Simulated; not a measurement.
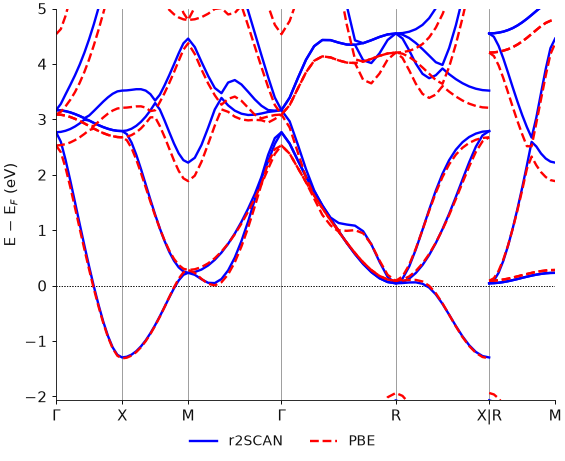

Band structures of RbCd, space group Pm-3m, 2 atoms in the cell, by two methods on the same cell. Each is counted from its own Fermi level.

> What changes from one method to the other?

Both give a metal. The 3 bands that come within 1 eV of the Fermi level differ by 0.09 eV on average and by 0.34 eV at most (between R and M).

Settings. r2SCAN: DFT r2SCAN, scalar-relativistic, plane waves, PAW, no spin polarisation, 12×12×12 k mesh, 500 eV cutoff, Gaussian smearing of 0.1 eV. PBE: DFT PBE, scalar-relativistic, plane waves, PAW, no spin polarisation, 12×12×12 k mesh, 420 eV cutoff.

The structure is an invented one, so it need not be a known or stable phase.

Timing: of two timed runs behind this (inputs of 2 atoms), the shorter needed 21 s of wall time and the longer 46 s, on one thread of Arm Neoverse V2. The hosts were shared with other jobs. The program was a development build.
